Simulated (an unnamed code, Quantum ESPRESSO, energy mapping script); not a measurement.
**MnO2 monolayer: exchange couplings from total energies**

Aim: the exchange couplings of MnO2 monolayer from the energies of a few collinear orders, and the ordering temperature that they give.

Main program and level: Quantum ESPRESSO 7.5; LDA with U = 3.6 eV on Mn d, ortho-atomic projectors; plane waves, U on orthogonalised atomic orbitals unless named otherwise, collinear spin, no spin–orbit coupling.

### Step 1. Starting point

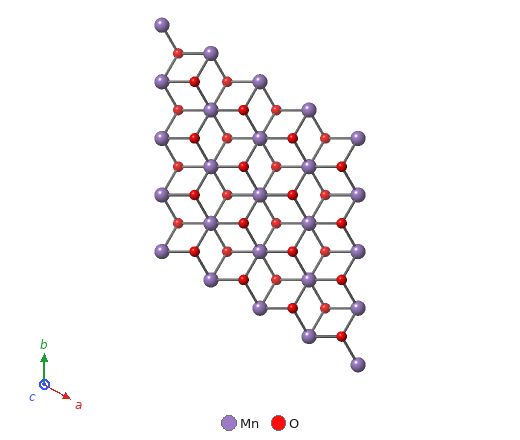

The starting structure, seen from above (manganese light purple, oxygen red). 4×4×1 cells are drawn. Some periodic images of atoms are drawn too.

The cell holds 3 atoms: 1 Mn and 2 O. Its edges and angles: a = 2.857 Å, b = 2.857 Å, c = 16.897 Å, α = 90.0°, β = 90.0°, γ = 120.0°. It derives from MnO2. one layer cut from the bulk crystal, unrelaxed, 15 A of vacuum. Vacuum lies along c.

The cell comes from a database of computed structures, and need not be the one that the compound takes in experiment.

The U corrects the self-interaction that lets semilocal functionals spread d and f electrons too far. Its value here is typed, not computed. These runs use Quantum ESPRESSO.

### Step 2. Run 1 (parallel; cell A, 6 atoms)

The parallel order is the zero of energy for this cell and mesh.

The potential files are GBRV's for LDA; pw.x takes the functional from them.

Contents of pw.in:

```
&control
  calculation = 'scf'
  prefix = 'pw'
  outdir = './tmp/'
  pseudo_dir = './pseudo/'
  verbosity = 'low'
/
&system
  ibrav = 0
  nat = 6
  ntyp = 2
  ecutwfc = 45
  ecutrho = 360
  nbnd = 44
  occupations = 'smearing'
  smearing = 'fd'
  degauss = 0.00367493
  nspin = 2
  starting_magnetization(1) = 0.3000
/
&electrons
  conv_thr = 1.5e-08
  electron_maxstep = 120
  mixing_beta = 0.3
  mixing_mode = 'plain'
/
ATOMIC_SPECIES
  Mn 54.9380 Mn.upf
  O 15.9990 O.upf
CELL_PARAMETERS angstrom
  2.85687000 0.00000000 0.00000000
  -2.85687000 4.94824400 0.00000000
  0.00000000 0.00000000 16.89689100
ATOMIC_POSITIONS crystal
  Mn 0.00000000 0.00000000 0.50000000
  Mn 0.00000000 0.50000000 0.50000000
  O 0.66666667 0.16666667 0.55613100
  O 0.66666667 0.66666667 0.55613100
  O 0.33333333 0.33333333 0.44386900
  O 0.33333333 0.83333333 0.44386900
K_POINTS automatic
  10 5 1 0 0 0
HUBBARD {ortho-atomic}
U Mn-3d 3.6
```

Launch:

```
OMP_NUM_THREADS=1 mpirun -n 4 pw.x -nk 4 -in pw.in > pw.out
```

The program printed:

```text
Program PWSCF v.7.5 starts
[...]
unit-cell volume          =    1611.9256 (a.u.)^3
     number of atoms/cell      =            6
[...]
number of electrons       =        54.00
     number of Kohn-Sham states=           44
     kinetic-energy cutoff     =      45.0000  Ry
     charge density cutoff     =     360.0000  Ry
     scf convergence threshold =      1.5E-08
[...]
Exchange-correlation= SLA  PZ   NOGX NOGC
[...]
Hubbard projectors: ortho-atomic
     Hubbard parameters of DFT+U (Dudarev formulation) in eV:
[...]
atomic species   magnetization
[...]
4 Sym. Ops., with inversion, found
[...]
number of k points=    18  Fermi-Dirac smearing, width (Ry)=  0.0037
[...]
Number of occupied Hubbard levels =   10.0000
     Atomic wfc used for Hubbard projectors are orthogonalized
[...]
iteration #  1     ecut=    45.00 Ry     beta= 0.30
[...]
Number of occupied Hubbard levels =    7.9960
[...]
total energy              =    -550.31775101 Ry
     estimated scf accuracy    <       4.17536449 Ry
     total magnetization       =     6.00 Bohr mag/cell
     absolute magnetization    =     6.84 Bohr mag/cell
     iteration #  2     ecut=    45.00 Ry     beta= 0.30
[...]
total energy              =    -551.08076958 Ry
     estimated scf accuracy    <       1.04607062 Ry
     total magnetization       =     6.00 Bohr mag/cell
     absolute magnetization    =     6.89 Bohr mag/cell
     iteration #  3     ecut=    45.00 Ry     beta= 0.30
[...]
total energy              =    -551.23055305 Ry
     estimated scf accuracy    <       0.13786929 Ry
     total magnetization       =     6.00 Bohr mag/cell
     absolute magnetization    =     6.88 Bohr mag/cell
     iteration #  4     ecut=    45.00 Ry     beta= 0.30
[...]
total energy              =    -551.25783504 Ry
     estimated scf accuracy    <       0.63296429 Ry
     total magnetization       =     6.00 Bohr mag/cell
     absolute magnetization    =     6.78 Bohr mag/cell
     iteration #  5     ecut=    45.00 Ry     beta= 0.30
[...]
total energy              =    -551.28162114 Ry
     estimated scf accuracy    <       0.05843156 Ry
     total magnetization       =     6.00 Bohr mag/cell
     absolute magnetization    =     6.86 Bohr mag/cell
     iteration #  6     ecut=    45.00 Ry     beta= 0.30
[...]
total energy              =    -551.28443413 Ry
     estimated scf accuracy    <       0.00592466 Ry
     total magnetization       =     6.00 Bohr mag/cell
     absolute magnetization    =     6.85 Bohr mag/cell
     iteration #  7     ecut=    45.00 Ry     beta= 0.30
[...]
total energy              =    -551.28478302 Ry
     estimated scf accuracy    <       0.00096830 Ry
     total magnetization       =     6.00 Bohr mag/cell
     absolute magnetization    =     6.83 Bohr mag/cell
     iteration #  8     ecut=    45.00 Ry     beta= 0.30
[...]
total energy              =    -551.28476090 Ry
     estimated scf accuracy    <       0.00054742 Ry
     total magnetization       =     6.00 Bohr mag/cell
     absolute magnetization    =     6.82 Bohr mag/cell
     iteration #  9     ecut=    45.00 Ry     beta= 0.30
[...]
total energy              =    -551.28476121 Ry
     estimated scf accuracy    <       0.00012599 Ry
     total magnetization       =     6.00 Bohr mag/cell
     absolute magnetization    =     6.82 Bohr mag/cell
     iteration # 10     ecut=    45.00 Ry     beta= 0.30
[...]
total energy              =    -551.28477628 Ry
     estimated scf accuracy    <       0.00000556 Ry
     total magnetization       =     6.00 Bohr mag/cell
     absolute magnetization    =     6.81 Bohr mag/cell
     iteration # 11     ecut=    45.00 Ry     beta= 0.30
[...]
total energy              =    -551.28477814 Ry
     estimated scf accuracy    <       0.00001955 Ry
     total magnetization       =     6.00 Bohr mag/cell
     absolute magnetization    =     6.81 Bohr mag/cell
     iteration # 12     ecut=    45.00 Ry     beta= 0.30
[...]
total energy              =    -551.28477789 Ry
     estimated scf accuracy    <       0.00001272 Ry
     total magnetization       =     6.00 Bohr mag/cell
     absolute magnetization    =     6.80 Bohr mag/cell
     iteration # 13     ecut=    45.00 Ry     beta= 0.30
[...]
total energy              =    -551.28477923 Ry
     estimated scf accuracy    <       0.00000034 Ry
     total magnetization       =     6.00 Bohr mag/cell
     absolute magnetization    =     6.80 Bohr mag/cell
     iteration # 14     ecut=    45.00 Ry     beta= 0.30
[...]
total energy              =    -551.28477937 Ry
     estimated scf accuracy    <       0.00000037 Ry
[...]
Tr[ns(  1)] (up, down, total) =   4.10529  0.96619  5.07148
     Atomic magnetic moment for atom   1 =   3.13911
     SPIN  1
     eigenvalues:
       0.564  0.564  0.991  0.993  0.993
     eigenvectors (columns):
       0.000  0.000 -1.000  0.000  0.000
      -0.000  0.762  0.000 -0.000  0.648
      -0.762 -0.000 -0.000 -0.648 -0.000
       0.648  0.000 -0.000 -0.762 -0.000
       0.000 -0.648  0.000 -0.000  0.762
     occupation matrix ns (before diag.):
       0.991 -0.000  0.000 -0.000  0.000
      -0.000  0.744 -0.000  0.000  0.212
       0.000 -0.000  0.744  0.212  0.000
      -0.000  0.000  0.212  0.813 -0.000
[...]
SPIN  2
     eigenvalues:
[...]
eigenvectors (columns):
[...]
occupation matrix ns (before diag.):
[...]
------------------------ ATOM    2 ------------------------
     Tr[ns(  2)] (up, down, total) =   4.10529  0.96618  5.07148
     Atomic magnetic moment for atom   2 =   3.13911
     SPIN  1
     eigenvalues:
[...]
eigenvectors (columns):
[...]
occupation matrix ns (before diag.):
[...]
SPIN  2
     eigenvalues:
[...]
eigenvectors (columns):
[...]
occupation matrix ns (before diag.):
       0.108 -0.000 -0.000  0.000  0.000
      -0.000  0.224 -0.000  0.000 -0.102
      -0.000 -0.000  0.224 -0.102  0.000
       0.000  0.000 -0.102  0.205 -0.000
       0.000 -0.102  0.000 -0.000  0.205
     Number of occupied Hubbard levels =   10.1430
 ------ SPIN UP ------------
          k = 0.0000 0.0000 0.0000 (  8197 PWs)   bands (ev):
   -84.9637 -84.9445 -54.1365 -54.0085 -53.9707 -53.9707 -53.9608 -53.9333
   -22.9155 -21.2930 -20.9953 -20.5783 -11.4718 -10.5719 -10.1868 -10.1868
    -9.2926  -8.6542  -8.3356  -7.7478  -7.7478  -7.2435  -6.7342  -6.5137
    -5.6410  -5.6376  -5.3920  -4.9826  -4.9826  -4.6785  -1.8333  -1.2265
    -1.0469  -1.0469   3.0978   3.7528   4.0082   5.3800   5.6831   6.8331
     7.5863   8.0623   8.7581   8.7618
          k = 0.0000 0.1155 0.0000 (  8208 PWs)   bands (ev):
   -84.9617 -84.9462 -54.1210 -54.0049 -53.9869 -53.9744 -53.9582 -53.9360
   -22.7787 -21.4667 -20.9613 -20.6179 -11.2432 -10.4345 -10.2587 -10.0471
    -9.2399  -8.8022  -8.7057  -7.9078  -7.9032  -7.8279  -6.2621  -5.9281
    -5.8658  -5.4286  -5.1670  -5.1626  -4.9251  -4.5295  -2.0005  -1.3994
    -1.2596  -1.1248   3.4214   3.9879   4.2874   5.6457   5.9872   6.7736
     7.2102   7.2451   7.9257   8.2984
          k = 0.0000 0.2309 0.0000 (  8218 PWs)   bands (ev):
[...]
6.3449   6.8441   7.4002   8.0369
          k = 0.1000 0.0577 0.0000 (  8203 PWs)   bands (ev):
[...]
7.6351   8.2206   8.2984   8.8971
          k = 0.1000 0.1732 0.0000 (  8219 PWs)   bands (ev):
[...]
6.5716   7.2809   7.9670   8.2451
          k = 0.1000 0.2887 0.0000 (  8218 PWs)   bands (ev):
[...]
7.0049   7.0049   7.6241   7.6242
          k = 0.2000 0.1155 0.0000 (  8218 PWs)   bands (ev):
[...]
7.8020   8.2707   8.6896   8.9688
          k = 0.2000 0.2309 0.0000 (  8227 PWs)   bands (ev):
[...]
7.0677   7.6241   8.0890   8.7864
          k = 0.2000 0.0000 0.0000 (  8197 PWs)   bands (ev):
[...]
8.7561   8.7905   9.3018   9.3889
          k = 0.3000 0.1732 0.0000 (  8212 PWs)   bands (ev):
[...]
8.0369   8.6896   9.5045   9.5378
[...]
k = 0.3000-0.0577 0.0000 (  8205 PWs)   bands (ev):
[...]
k =-0.5000-0.2887 0.0000 (  8264 PWs)   bands (ev):
[...]
k =-0.5000-0.1732 0.0000 (  8214 PWs)   bands (ev):
[...]
k =-0.5000-0.0577 0.0000 (  8212 PWs)   bands (ev):
[...]
------ SPIN DOWN ----------
[...]
k = 0.3000 0.1732 0.0000 (  8212 PWs)   bands (ev):
[...]
k = 0.3000 0.2887 0.0000 (  8244 PWs)   bands (ev):
[...]
k = 0.3000-0.0577 0.0000 (  8205 PWs)   bands (ev):
[...]
k = 0.4000 0.2309 0.0000 (  8219 PWs)   bands (ev):
[...]
k = 0.4000 0.4619 0.0000 (  8222 PWs)   bands (ev):
[...]
9.3789   9.4577  10.0264  10.5167
          k = 0.4000 0.0000 0.0000 (  8214 PWs)   bands (ev):
[...]
9.4013  10.5022  10.5277  10.5662
          k =-0.5000-0.2887 0.0000 (  8264 PWs)   bands (ev):
[...]
9.3890   9.3890   9.9397   9.9397
          k =-0.5000-0.1732 0.0000 (  8214 PWs)   bands (ev):
[...]
9.3993   9.3993   9.9971   9.9971
          k =-0.5000-0.0577 0.0000 (  8212 PWs)   bands (ev):
   -81.4208 -81.4208 -50.7879 -50.7878 -50.6980 -50.6980 -50.4317 -50.4317
   -21.2704 -21.2704 -20.9449 -20.9448  -9.1436  -9.1436  -8.7067  -8.7067
    -7.7792  -7.7792  -6.9629  -6.9629  -6.5969  -6.5969  -5.5519  -5.5519
    -1.3110  -1.3110  -1.0500  -1.0500  -0.8293  -0.8293   0.4312   0.4312
     0.5594   0.5594   7.7260   7.7260   7.8456   7.8456   8.7234   8.7234
     9.6069   9.6069  10.1388  10.1388
     the Fermi energy is    -3.3567 ev
!    total energy              =    -551.28477937 Ry
     estimated scf accuracy    <       0.00000001 Ry
     smearing contrib. (-TS)   =      -0.00000000 Ry
     internal energy E=F+TS    =    -551.28477937 Ry
     The total energy is F=E-TS. E is the sum of the following terms:
     one-electron contribution =   -2978.33398740 Ry
     hartree contribution      =    1488.48876300 Ry
     xc contribution           =     -80.94774008 Ry
     ewald contribution        =    1019.17929948 Ry
     Hubbard energy            =       0.32888563 Ry
     total magnetization       =     6.00 Bohr mag/cell
     absolute magnetization    =     6.79 Bohr mag/cell
     convergence has been achieved in  15 iterations
=------------------------------------------------------------------------------=
   JOB DONE.
=------------------------------------------------------------------------------=
```

Wall time 1.7 min (4 MPI ranks of Arm Neoverse V1, shared host); peak memory 1.4 GiB.

Spin moment in the sphere by atom:

| atom | spin moment in the sphere (μB) |
| --- | --- |
| Mn1 | 2.74 |
| Mn2 | 2.74 |
| O3 | -0.08 |
| O4 | -0.08 |
| O5 | -0.08 |
| O6 | -0.08 |

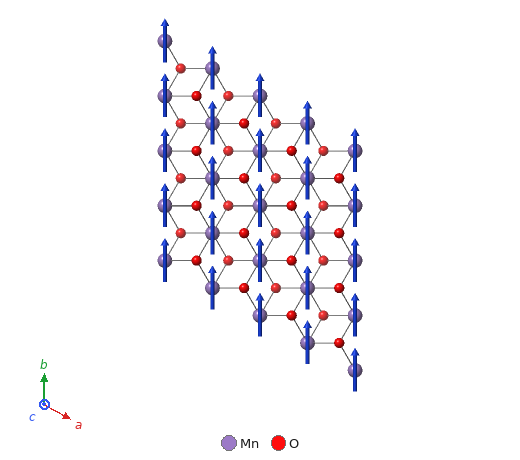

Spin moment in the sphere as arrows, the longest 2.74 μB. Up and down stand for the sign. Arrows give size and sign along the axis of quantisation, drawn up and down the page. 4×2×1 cells are drawn. Some periodic images of atoms are drawn too.

The run ends ferromagnetic.

### Step 3. Order 2: compensated +−, cell A of 6 atoms

This order reverses 4 of the 6 neighbours at 2.86 Å, 4 of the 6 neighbours at 4.95 Å and 0 of the 6 neighbours at 5.71 Å, counted for an average magnetic atom.

pw.in: that of step 2 with these lines changed.

```diff
@@ -10,6 +10,6 @@
   nat = 6
-  ntyp = 2
+  ntyp = 3
   ecutwfc = 45
   ecutrho = 360
-  nbnd = 44
+  nbnd = 39
   occupations = 'smearing'
@@ -19,2 +19,3 @@
   starting_magnetization(1) = 0.3000
+  starting_magnetization(2) = -0.3000
 /
@@ -27,3 +28,4 @@
 ATOMIC_SPECIES
-  Mn 54.9380 Mn.upf
+  Mn1 54.9380 Mn.upf
+  Mn2 54.9380 Mn.upf
   O 15.9990 O.upf
@@ -34,4 +36,4 @@
 ATOMIC_POSITIONS crystal
-  Mn 0.00000000 0.00000000 0.50000000
-  Mn 0.00000000 0.50000000 0.50000000
+  Mn1 0.00000000 0.00000000 0.50000000
+  Mn2 0.00000000 0.50000000 0.50000000
   O 0.66666667 0.16666667 0.55613100
@@ -43,2 +45,3 @@
 HUBBARD {ortho-atomic}
-U Mn-3d 3.6
+U Mn1-3d 3.6
+U Mn2-3d 3.6
```

The program printed:

```text
[banner, memory and clock lines left out]
Program PWSCF v.7.5 starts
[...]
unit-cell volume          =    1611.9256 (a.u.)^3
     number of atoms/cell      =            6
[...]
number of electrons       =        54.00
     number of Kohn-Sham states=           39
     kinetic-energy cutoff     =      45.0000  Ry
     charge density cutoff     =     360.0000  Ry
     scf convergence threshold =      1.5E-08
[...]
Exchange-correlation= SLA  PZ   NOGX NOGC
[...]
Hubbard projectors: ortho-atomic
     Hubbard parameters of DFT+U (Dudarev formulation) in eV:
[...]
atomic species   magnetization
[...]
4 Sym. Ops., with inversion, found
[...]
number of k points=    18  Fermi-Dirac smearing, width (Ry)=  0.0037
[...]
Number of occupied Hubbard levels =   10.0000
     Atomic wfc used for Hubbard projectors are orthogonalized
[...]
iteration #  1     ecut=    45.00 Ry     beta= 0.30
[...]
Number of occupied Hubbard levels =    7.9730
[...]
total energy              =    -550.27641098 Ry
     estimated scf accuracy    <       4.26798536 Ry
     total magnetization       =    -0.00 Bohr mag/cell
     absolute magnetization    =     6.76 Bohr mag/cell
     iteration #  2     ecut=    45.00 Ry     beta= 0.30
[...]
total energy              =    -551.05923791 Ry
     estimated scf accuracy    <       1.13664361 Ry
     total magnetization       =     0.00 Bohr mag/cell
     absolute magnetization    =     6.92 Bohr mag/cell
     iteration #  3     ecut=    45.00 Ry     beta= 0.30
[...]
total energy              =    -551.21707389 Ry
     estimated scf accuracy    <       0.14889206 Ry
     total magnetization       =     0.00 Bohr mag/cell
     absolute magnetization    =     6.84 Bohr mag/cell
[...]
total energy              =    -551.27577753 Ry
[...]
iteration # 13     ecut=    45.00 Ry     beta= 0.30
[...]
total energy              =    -551.27577764 Ry
     estimated scf accuracy    <       0.00000012 Ry
     total magnetization       =     0.00 Bohr mag/cell
     absolute magnetization    =     6.67 Bohr mag/cell
     iteration # 14     ecut=    45.00 Ry     beta= 0.30
[...]
Magnetic moment per site  (integrated on atomic sphere of radius R)
     atom   1 (R=0.275)  charge= 11.7217  magn=  2.6500
     atom   2 (R=0.275)  charge= 11.7217  magn= -2.6500
[...]
Atomic magnetic moment for atom   2 =  -3.04147
     SPIN  1
     eigenvalues:
[...]
eigenvectors (columns):
[...]
occupation matrix ns (before diag.):
[...]
SPIN  2
     eigenvalues:
[...]
eigenvectors (columns):
[...]
occupation matrix ns (before diag.):
[...]
0.004  0.000  0.218  0.809 -0.000
       0.000  0.232  0.000 -0.000  0.793
     Number of occupied Hubbard levels =   10.1583
 ------ SPIN UP ------------
          k = 0.0000 0.0000 0.0000 (  8197 PWs)   bands (ev):
   -84.9296 -81.5281 -54.0289 -53.9752 -53.9178 -50.8018 -50.7621 -50.5232
   -22.8920 -21.2423 -21.0162 -20.6154 -10.9287  -9.9765  -9.5512  -9.3639
    -8.7815  -8.2897  -7.2933  -6.8704  -6.5237  -6.5140  -5.6632  -5.5261
[...]
0.7183   0.7268   3.1472   3.7599   4.0323   5.4126   5.7561
          k = 0.0000 0.1155 0.0000 (  8208 PWs)   bands (ev):
[...]
0.4865   0.6852   3.4595   4.0007   4.3101   5.6762   6.0578
          k = 0.0000 0.2309 0.0000 (  8218 PWs)   bands (ev):
[...]
0.1089   0.6323   4.2833   4.6784   5.1094   5.4733   5.7477
[...]
k = 0.3000-0.0577 0.0000 (  8205 PWs)   bands (ev):
[...]
k =-0.5000-0.2887 0.0000 (  8264 PWs)   bands (ev):
[...]
k =-0.5000-0.1732 0.0000 (  8214 PWs)   bands (ev):
[...]
k =-0.5000-0.0577 0.0000 (  8212 PWs)   bands (ev):
[...]
------ SPIN DOWN ----------
[...]
k = 0.3000-0.0577 0.0000 (  8205 PWs)   bands (ev):
[...]
k = 0.4000 0.4619 0.0000 (  8222 PWs)   bands (ev):
[...]
k = 0.4000 0.0000 0.0000 (  8214 PWs)   bands (ev):
[...]
k =-0.5000-0.2887 0.0000 (  8264 PWs)   bands (ev):
[...]
k =-0.5000-0.1732 0.0000 (  8214 PWs)   bands (ev):
[...]
0.3589   0.6367   7.7081   7.7441   8.2337   8.2479   8.9621
          k =-0.5000-0.0577 0.0000 (  8212 PWs)   bands (ev):
[...]
-8.5799  -8.2074  -7.9668  -7.6678  -7.0270  -6.8173  -6.7236  -6.1422
    -5.6704  -5.5236  -4.8360  -1.8901  -1.8836  -1.2609  -1.1340  -0.8709
     0.3063   0.4160   7.6786   7.7024   7.8161   7.8317   8.7063
     the Fermi energy is    -3.6040 ev
!    total energy              =    -551.27577762 Ry
     estimated scf accuracy    <       0.00000001 Ry
     smearing contrib. (-TS)   =      -0.00000000 Ry
     internal energy E=F+TS    =    -551.27577762 Ry
     The total energy is F=E-TS. E is the sum of the following terms:
     one-electron contribution =   -2978.29473271 Ry
     hartree contribution      =    1488.42667876 Ry
     xc contribution           =     -80.92282514 Ry
     ewald contribution        =    1019.17929948 Ry
     Hubbard energy            =       0.33580200 Ry
     total magnetization       =    -0.00 Bohr mag/cell
     absolute magnetization    =     6.67 Bohr mag/cell
     convergence has been achieved in  14 iterations
```

It took 94 s on 4 MPI ranks; peak memory 1.4 GiB; 6.2 min of CPU time.

Spin moment in the sphere by atom:

| atom | spin moment in the sphere (μB) |
| --- | --- |
| Mn1 | 2.65 |
| Mn2 | -2.65 |
| O3 | -0.02 |
| O4 | 0.02 |
| O5 | 0.02 |
| O6 | -0.02 |

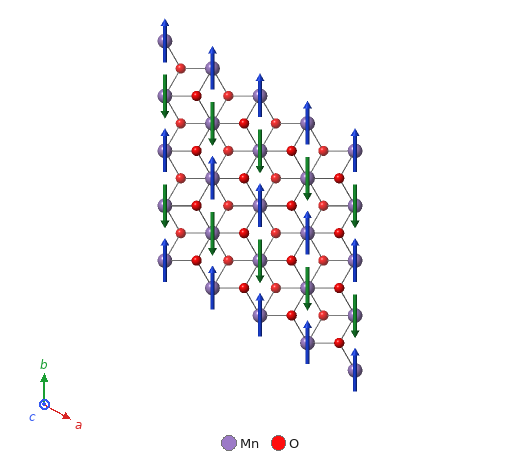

Spin moment in the sphere as arrows, the longest 2.65 μB. Up and down stand for the sign. Arrows give size and sign along the axis of quantisation, drawn up and down the page. The two directions have two colours. 4×2×1 cells are drawn. Some periodic images of atoms are drawn too.

The run ends antiferromagnetic, 61.24 meV a magnetic atom above the parallel order of its cell.

### Step 4. Parallel start in cell B (9 atoms)

A new cell needs its own zero of energy.

Contents of pw.in:

```
&control
  calculation = 'scf'
  prefix = 'pw'
  outdir = './tmp/'
  pseudo_dir = './pseudo/'
  verbosity = 'low'
/
&system
  ibrav = 0
  nat = 9
  ntyp = 2
  ecutwfc = 45
  ecutrho = 360
  nbnd = 64
  occupations = 'smearing'
  smearing = 'fd'
  degauss = 0.00367493
  nspin = 2
  starting_magnetization(1) = 0.3000
/
&electrons
  conv_thr = 2.2e-08
  electron_maxstep = 120
  mixing_beta = 0.3
  mixing_mode = 'plain'
/
ATOMIC_SPECIES
  Mn 54.9380 Mn.upf
  O 15.9990 O.upf
CELL_PARAMETERS angstrom
  2.85687000 0.00000000 0.00000000
  -4.28530500 7.42236599 0.00000000
  0.00000000 0.00000000 16.89689100
ATOMIC_POSITIONS crystal
  Mn 0.00000000 0.00000000 0.50000000
  Mn 0.00000000 0.33333333 0.50000000
  Mn 0.00000000 0.66666667 0.50000000
  O 0.66666667 0.11111111 0.55613100
  O 0.66666667 0.44444444 0.55613100
  O 0.66666667 0.77777778 0.55613100
  O 0.33333333 0.22222222 0.44386900
  O 0.33333333 0.55555556 0.44386900
  O 0.33333333 0.88888889 0.44386900
K_POINTS automatic
  12 4 1 0 0 0
HUBBARD {ortho-atomic}
U Mn-3d 3.6
```

The program printed:

```text
[banner, memory and clock lines left out]
Program PWSCF v.7.5 starts
[...]
unit-cell volume          =    2417.8884 (a.u.)^3
     number of atoms/cell      =            9
[...]
number of electrons       =        81.00
     number of Kohn-Sham states=           64
     kinetic-energy cutoff     =      45.0000  Ry
     charge density cutoff     =     360.0000  Ry
[...]
The total energy is F=E-TS. E is the sum of the following terms:
     one-electron contribution =   -4467.50085332 Ry
     hartree contribution      =    2232.73304163 Ry
     xc contribution           =    -121.42162913 Ry
     ewald contribution        =    1528.76895185 Ry
     Hubbard energy            =       0.49332587 Ry
     total magnetization       =     9.00 Bohr mag/cell
     absolute magnetization    =    10.19 Bohr mag/cell
     convergence has been achieved in  15 iterations
[key lines of the parts left out:]
!    total energy              =    -826.92716310 Ry
the Fermi energy is    -3.3586 ev
```

Elapsed: 4.3 min, on 4 MPI ranks; peak memory 2.3 GiB.

The run ends ferromagnetic. For each magnetic atom its energy differs from the parallel run of the first cell by 0.03 meV, an error that one common reference would have brought in.

(Continued in part 2 of 2.)

[Logs and program files are shortened in this print: banners, set-up blocks, solver, clock and traceback lines can be left out without a mark of their own.]

[Logs are printed without paths, hosts, clocks, repeated set-up lines and the standing remarks that a program may print on its own settings, such as how far it seeks lower states.]

[Hosts, paths, dates, database ids (printed as entryN), source tags and the programs' standing remarks are cut or masked in the printed files.]

[Where a cell is said to come from a database of computed structures, the database is the Materials Project.]
